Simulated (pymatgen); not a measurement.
# LiH₂BrO: X-ray and neutron lines compared

LiH₂BrO in the orthorhombic space group Cmcm, with a = 8.062 Å, b = 7.994 Å and c = 7.946 Å. The two patterns below are simulations from the same structure, for Cu Kα radiation (1.5418 Å) and neutrons of 2.41 Å (without magnetic scattering). The axis d doesn’t depend on the wavelength, so lines of the same planes stand at the same place.

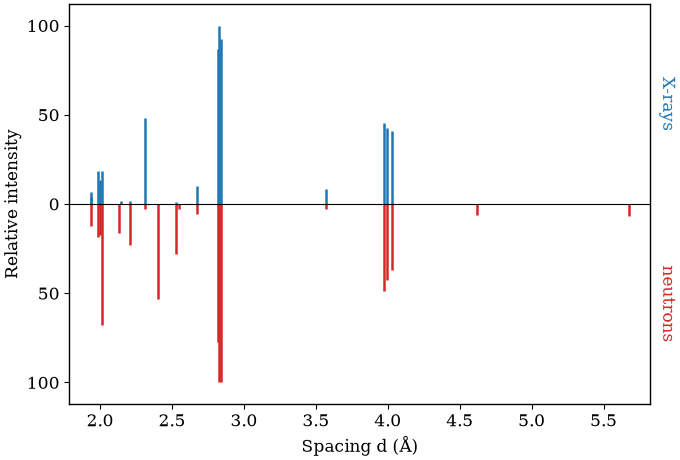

In the range that both cover, (202) (d = 2.830 Å) is the strongest line with X-rays and (220) (d = 2.838 Å) with neutrons. (400) goes from 18 % with X-rays to 68 % with neutrons. (222) goes from 48 % with X-rays to 3 % with neutrons. X-rays scatter from electrons, so Br with 35 of them outweighs H with 1, and the atoms' scattering falls off towards small d. Neutrons scatter from nuclei, without such a fall-off, and with scattering lengths that have nothing to do with the number of electrons: 6.8 fm for Br, 5.8 fm for O, −1.9 fm for Li and −3.7 fm for H. The negative sign of Li and H means a phase opposite to that of the other nuclei. Both patterns are scaled to their strongest line in the range shown; lines under about 2 % are missing.

What the underlying runs cost (pymatgen, LiH2BrO), all on 1 thread of Arm Neoverse V2, shared host:

| run | wall time |
| --- | --- |
| X-ray powder pattern | 1.3 s |
| neutron powder pattern | 1.3 s |
